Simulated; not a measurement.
# NbW₁₅Se₃₂: single-point calculation (part 1 of 2)

- system: NbW₁₅Se₃₂ (defect cell, 48 atoms in the cell)
- method: DFT PBE, scalar-relativistic, plane waves, PAW, spin-polarised

The structure derives from a Materials Project entry.

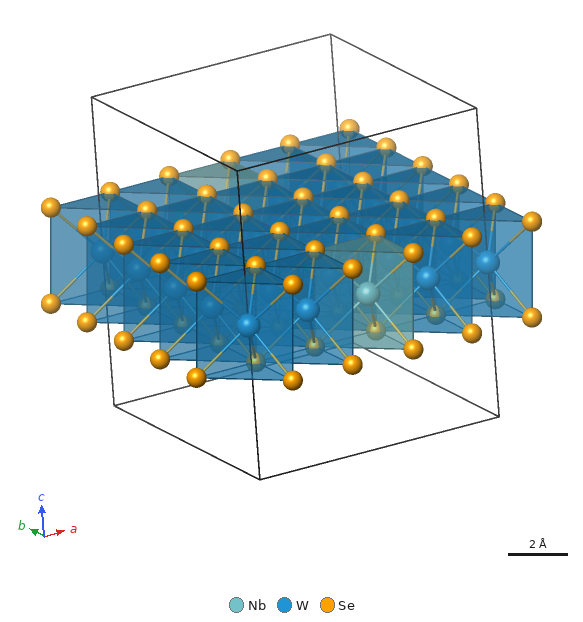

The input geometry (polyhedral view of the cell of the calculation, with the vacuum cut short, seen slightly off an axis; polyhedra are completed across the faces of the cell). An atom can appear more than once, as a periodic image.

**The input**
```yaml
crystal:
  lattice:
    - [-6.635875, 11.493672, 1.0e-06]
    - [6.635876, 11.493672, 2.0e-06]
    - [1.658969, 2.873418, -16.658142]
  atoms:
    - { symbol: Nb, position: [0.50005121, 1.90833e-05, 8.07967e-05], spin: 0.1 }
    - { symbol: W, position: [0.5007135389, 0.2513260934, 4.76206e-05], spin: 0.03 }
    - { symbol: W, position: [0.7513509838, 0.0006684892, 5.13088e-05], spin: 0.03 }
    - { symbol: W, position: [9.06657e-05, -3.94216e-05, 4.1499e-05], spin: 0.01 }
    - { symbol: W, position: [-0.0002795545, 0.2501573694, 4.0475e-05], spin: 0.01 }
    - { symbol: W, position: [8.54977e-05, 0.5000449824, 5.37823e-05], spin: 0.01 }
    - { symbol: W, position: [-0.0010568457, 0.7505882432, 5.58129e-05], spin: 0.02 }
    - { symbol: W, position: [0.2480924556, 0.0006962061, 4.33285e-05], spin: 0.03 }
    - { symbol: W, position: [0.2480913855, 0.2513087239, 5.09043e-05], spin: 0.03 }
    - { symbol: W, position: [0.2506027895, 0.4989108556, 4.89044e-05], spin: 0.02 }
    - { symbol: W, position: [0.4999752262, 0.5000587012, 4.81172e-05], spin: 0.01 }
    - { symbol: W, position: [0.5006752365, 0.7480907988, 5.97547e-05], spin: 0.03 }
    - { symbol: W, position: [0.7502297863, 0.2501476593, 4.35351e-05], spin: 0.01 }
    - { symbol: W, position: [0.750212783, 0.499695956, 5.3266e-05], spin: 0.01 }
    - { symbol: W, position: [0.7513483889, 0.7481159301, 7.13631e-05], spin: 0.03 }
    - { symbol: W, position: [0.2505890109, 0.750610634, 4.25014e-05], spin: 0.02 }
    - { symbol: Se, position: [0.8341096909, 0.1087595595, 0.8994071691] }
    - { symbol: Se, position: [0.3297237925, 0.1104371029, 0.8990707746] }
    - { symbol: Se, position: [0.3336417325, 0.3579637361, 0.8995699946] }
    - { symbol: Se, position: [0.3331948728, 0.6085408124, 0.8997365619] }
    - { symbol: Se, position: [0.585214484, 0.1104334639, 0.8990712633] }
    - { symbol: Se, position: [0.5836615034, 0.3592291476, 0.8994096787] }
    - { symbol: Se, position: [0.8333728412, 0.3585158595, 0.8994295411] }
    - { symbol: Se, position: [0.8340872386, 0.6075455098, 0.8994431236] }
    - { symbol: Se, position: [0.8328668666, 0.858744654, 0.8995607969] }
    - { symbol: Se, position: [0.0823985094, 0.1087720694, 0.8993967364] }
    - { symbol: Se, position: [0.0823818422, 0.3592293732, 0.8994159443] }
    - { symbol: Se, position: [0.0834639516, 0.6085308945, 0.8997485914] }
    - { symbol: Se, position: [0.0834616738, 0.8582771178, 0.899728409] }
    - { symbol: Se, position: [0.33364603, 0.8587537068, 0.8995548299] }
    - { symbol: Se, position: [0.5836508601, 0.6075371493, 0.8994279825] }
    - { symbol: Se, position: [0.5852097473, 0.8549511446, 0.8990939709] }
    - { symbol: Se, position: [0.8341235705, 0.0584458068, 0.1006802137] }
    - { symbol: Se, position: [0.3296757938, 0.0599481773, 0.1010442712] }
    - { symbol: Se, position: [0.3336446157, 0.3077245693, 0.1005261091] }
    - { symbol: Se, position: [0.3331892718, 0.5583901581, 0.1003507576] }
    - { symbol: Se, position: [0.5852374826, 0.059956546, 0.1010429399] }
    - { symbol: Se, position: [0.5836631788, 0.3089179239, 0.1006802909] }
    - { symbol: Se, position: [0.8333817529, 0.3081951571, 0.1006572075] }
    - { symbol: Se, position: [0.8340932297, 0.5572127829, 0.100679809] }
    - { symbol: Se, position: [0.832879904, 0.8085028852, 0.1005613031] }
    - { symbol: Se, position: [0.0823984189, 0.0584510434, 0.1006764555] }
    - { symbol: Se, position: [0.0823886833, 0.3088954591, 0.1006783541] }
    - { symbol: Se, position: [0.0834753879, 0.5583679909, 0.1003612644] }
    - { symbol: Se, position: [0.0834732079, 0.8081214839, 0.1003614762] }
    - { symbol: Se, position: [0.3336255462, 0.8085115757, 0.1005396911] }
    - { symbol: Se, position: [0.5836494605, 0.5572058861, 0.1006771107] }
    - { symbol: Se, position: [0.5852108291, 0.8044242769, 0.1010597323] }
magnetization:
  spin_polarized: true
basis:
  ecutwfc: 420
  fft_grid_basis: typed
kpoints:
  mp_grid: { grid: [1, 1, 1] }
hamiltonian:
  xc: pbe
  pseudopotentials: { kind: paw }
scf:
  occupations: { method: gaussian, width: 0.05 }
  n_extra_bands: 18
output:
  forces: true
  stress: false
  eigenvalues: true
  bader: false
  write_density: false
  volumetric_format: npy
  populations: true
  band_densities:
    - { e_range: [-0.25, 0.25] }
    - { e_range: [-1.2, 0.0] }
    - { e_range: [0.0, 1.2] }
    - { e_range: [-0.98, 0.07] }
    - { e_range: [-2.11, -1.2] }
    - { e_range: [2.12, 2.77] }
    - { e_range: [2.92, 3.41] }
  dos:
    e_range: [-30, 8]
    de: 0.02
    method: { smearing: { sigma: 0.03, scheme: gaussian } }
    projected: { site_lists: { Nb: [Nb], Se: [Se], W: [W] } }
checkpoint:
  read: start.run
  write: ck
  compress: false
  write_wavefunctions: false
  write_every: 100000
```

Run on 8 threads of Arm Neoverse V2, 24 GiB of memory available, shared host.

Launched with:
```bash
dft run input.yaml --threads 8 --pin off --max-ram 16384MiB --backend cpu --events-out ev --progress --plain --runs-dir out
```

**Output**
```
Warning: the band count 386 (scf.n_extra_bands) hosts the net moment |M| = 0.4000 μB (N_el = 735) but caps the reachable moment at 2·n_bands − N_el = 37.0000 μB, below the 442 bands that the automatic rule leaves for it — a moment growing past the seed, or the majority channel's smearing tail, pins there with fewer empty majority states than that count leaves; raise or omit scf.n_extra_bands unless the cap is intended
Warning: checkpoint.read: spin seed differs: saved 6b13e523719e…, current 371fc60e3fc7…; the loaded state replaces the seed-built initial guess (but the starting_ns of a DFT+U solve that opens without the state's occupation matrices), so the run may converge into the producing seed's basin, or, where the symmetry group that follows from this deck's starting moments and starting_ns does not hold the saved magnetisation, lose that magnetisation at its first build. Where atoms have moved since the state was saved, this difference can also decide whether moments are moved with them. A self-consistent run of this deck without the state starts from its starting moments and, under a DFT+U term, its starting_ns
scf.n_extra_bands = 18 over 368 filled bands (N_el = 735.0): the run solves 386 bands
Engine: dft, aarch64-unknown-linux-gnu
Pseudopotentials: kind: paw
Pseudopotential: Nb, paw, valence charge 13, recommended cutoff 420 eV (normal), Nb.paw
Pseudopotential: W, paw, valence charge 14, recommended cutoff 420 eV (normal), W.paw
Pseudopotential: Se, paw, valence charge 16, recommended cutoff 420 eV (normal), Se.paw
Functional definition: PBE
  parameter kappa = 0.804
  parameter beta = 0.06672455060314922
  exchange = pbe_x(kappa = kappa, mu = beta*pi^2/3)
  correlation = pbe_c(beta = beta)
Crystal: 48 atoms, lattice volume = 2541.052 Å³
Basis set: ecut = 420 eV, 49711 PW (Γ), exchange–correlation on 180×180×240 points (8 copies of the dense FFT grid, shifted against one another)
Bands: 386, of which v1, the nominal top of the filled ones, is band 368 counted from 1 (367 counted from 0)
Symmetry: 1 space group operations
Space group: P1 (ITA 1), of the structure as read, at distance tolerance 1.4e-4 Å
Magnetic group: BNS 1.1 (UNI 1), of the structure as read, at distance tolerance 1.4e-4 Å
k-points: 1
Non-local potential: Nb, projectors of the file, l = 0: 3, l = 1: 2, l = 2: 2, l = 3: 1
Non-local potential: W, projectors of the file, l = 0: 3, l = 1: 2, l = 2: 2, l = 3: 1
Non-local potential: Se, projectors of the file, l = 0: 2, l = 1: 2, l = 2: 3, l = 3: 1
PAW form: soft (Blöchl's): semilocal exchange-correlation on the pseudo side does not see the compensation charge
PAW one-centre angular grid: Nb, 590 points (default); XC on 64 Gauss nodes
PAW one-centre angular grid: W, 590 points (default); XC on 64 Gauss nodes
PAW one-centre angular grid: Se, 590 points (default); XC on 64 Gauss nodes
Initial density: read from a saved state, or passed on in memory by an earlier SCF of this step, an earlier step, the calling program or the single point that the run made first
Stability of the state it starts from, as read at its close in the collinear treatment: not read negative (Ritz values of 1 − χ₀K, real part plus size of imaginary part, from 0.27 to 0.30, by its mixing steps under no symmetry); its run was given moments
Starting moments: Σ|m| = 0.4 μB on 16 of 48 sites; this step starts from the density that it was given
Initial wavefunctions: pseudopotential atomic-orbital guess
Functional: x = pbe(κ = 0.804, μ = 0.2195149727645171), c = pbe(β = 0.06672455060314922)
iter 1 solved again at ethr=4.86e-8 eV; its pass at ethr=3.10e-3 eV (dr2=3.57e-4 eV) is discarded
SCF iter   1: F=—  HF=-335363.363978 eV  |F-HF|=—  |Δ(HF+E_count)|=         —  Δρ=3.08e-7 (↑2.66e-7 ↓3.08e-7)  dr2=1.84e-8  dr2_m=3.28e-10  M=0.755 μB ∫|m|=0.890 μB  β_m=0.30  ethr=4.86e-8  ⟨swp⟩=5.0  Hψ=6084  notcnv=0
eigensolver tolerance schedule: the retry pair's looser diagonalisation over-reported the residual by 19437.17 of it (diagonalisation noise at 0.44 of the residual, at the tolerance the schedule requests for it); recorded, not acted on — ethr = c·dr2/N_el stays at c = 1.0e-1
preconditioner: auto → Resta (q_TF=auto, 2.219 Å⁻¹)  ε∞=3.9  [insulator: Δε(μ)=0.082 eV  Ē_g=7.329 eV  σ=0.050 eV  W_gap=0.75  n_scr=456 (ndim 8)  ℏωp=12.5 eV  f_vac=0.603  D(μ)=11.80/eV (n_scr^D=26)  ε∞_Penn≈3.9  vacuum switching on, ρ_ref=3.9e-3 e/Å³]
spin=Collinear: Resta preconditioning applied to the charge; magnetization (m = ρ↑ − ρ↓) channel mixes plain (no charge-response kernel on spin).
SCF iter   2: F=—  HF=-335363.364069 eV  |F-HF|=—  |Δ(HF+E_count)|=   9.12e-5  Δρ=2.18e-7 (↑1.76e-7 ↓2.18e-7)  dr2=9.91e-9  dr2_m=2.85e-10  M=0.755 μB ∫|m|=0.890 μB  β_m=0.25  ethr=2.50e-12  ⟨swp⟩=7.0  Hψ=3850  notcnv=0
SCF iter   3: F=-335363.364069 eV  HF=-335363.364069 eV  |F-HF|=2.91e-10  |Δ(HF+E_count)|=  1.75e-10  Δρ=1.39e-7 (↑1.19e-7 ↓1.39e-7)  dr2=1.38e-9  dr2_m=2.17e-10  M=0.755 μB ∫|m|=0.890 μB  ethr=1.35e-12  ⟨swp⟩=1.0  Hψ=1700  notcnv=0
SCF 1 converged in 3 iterations: F = -335363.364069 eV  dr2 = 1.38e-9
  greatest PAW one-centre occupation: 1.000 electrons in one spin orbital (limit 2), on the Se atom at site 41 (counted from 0), in its partial waves of l = 2
NSCF: frozen V_eff on 1 k-points
SCF converged after 3 iterations
Magnetization: 0.7547 μB (367.8774 up, 367.1226 down)
Absolute magnetization: 0.8932 μB (∫|ρ↑−ρ↓|, with the PAW one-centre terms)
Spin contamination: 0.0030 ħ² per cell (⟨S²⟩ above its minimum at these occupations)
Per-site moments (μB) at R_I (Å): [(0.10486595928632934, 1.0646928216504585), (0.030249649856914744, 1.046581096492237), (0.029678653001008973, 1.046595384862624), (0.008817656265424172, 1.0475186031088233), (0.013254902116639704, 1.0487898673960054), (0.008776972900096998, 1.0475552468509672), (0.02006412727726657, 1.0473030249713506), (0.029910326033959676, 1.0465680374359796), (0.03021283506699678, 1.046573205927121), (0.01998646579498673, 1.0471892591565715), (0.008767790774691184, 1.0475691487124146), (0.03000005424161906, 1.0466244637558517), (0.013381336395919137, 1.0488264814059336), (0.013503758534992194, 1.04877166153869), (0.029715997945623334, 1.0466591457831094), (0.020007441834216315, 1.0472610269993055), (0.0008694498432097816, 1.0465992616391446), (0.002821522209288475, 1.0496765330490911), (0.0009646354292814696, 1.047196355501525), (0.0015819430142540766, 1.0489861878158206), (0.0027892334266972044, 1.0497310536704136), (0.0008705309684060736, 1.046581096492237), (-0.0004020349958179973, 1.0487953805787666), (0.0008718781727409941, 1.0466649894807016), (0.000944546503851651, 1.0473030249713506), (0.0008672538772728045, 1.0466288541255342), (0.000867427353772667, 1.0466316062184844), (0.001576629639815103, 1.0489850451655591), (0.0015775894804235641, 1.0489265258146785), (0.000955760110972301, 1.0472764978014586), (0.0008732073589387319, 1.0466244637558517), (0.0027680548193263744, 1.0497435222586284), (0.0008690914162734526, 1.046595384862624), (0.0028297318793416046, 1.0496617424115278), (0.0009652808920227068, 1.0471892591565715), (0.001582880692447356, 1.0489659540601672), (0.002805190959762142, 1.0497198222574344), (0.0008696218362616764, 1.0465858630468436), (-0.00040080899589261306, 1.04877166153869), (0.0008711146740935759, 1.0466591457831094), (0.0009446083663027801, 1.0473040143768644), (0.0008662881156739392, 1.0465680374359796), (0.000865935947353072, 1.046573205927121), (0.0015770175505205773, 1.0490013304444195), (0.0015772356518453398, 1.0489483516297824), (0.0009561847310168333, 1.0472610269993055), (0.0008720476315638331, 1.0466266779558744), (0.002770081026948092, 1.049777281211747)]
Free energy (F): -335363.364069 eV
Harris-Foulkes:  -335363.364069 eV  (|F-HF|=2.91e-10)
Internal energy: -335363.349314 eV  (E = F + TS)
E sigma→0 (E₀):  -335363.356692 eV
Entropy (-TS):   -0.014755 eV (-0.307 meV/atom)
Fermi energy:    1.482783 eV
--- Per-component energies (eV) ---
  E_band       = -21395.184641
  E_kinetic    = 10954.267196
  E_local      = -509283.249632  (includes V_loc(G=0)·N_el)
  E_nonlocal   = -18920.428492
  E_hartree    = 248895.523427
  E_xc         = -7522.270682
  E_vxc        = -6947.647764  (∫ρ·V_xc dr)
  E_paw        = -192679.187173  (= ΣΔE_a)
  E_vpaw       = 5010.856869  (= ΣTr[D̂ρ^β])
  E_aug_tail   = -0.019845  (compensation charges beyond the density's cutoff)
  E_ewald      = 133192.015887
  E_smearing   = -0.014755  (= −TS)
  E_closure    = -0.000000  (closes the sum)
  Σ components = -335363.364069   (vs F -335363.364069, Δ=0.00e0)
```

Cost: the run behind this (48 atoms in its input, 3 SCF iterations) took 98 s of wall time on 8 threads of Arm Neoverse V2. The machine was shared, so the time is rough. The program was a development build.
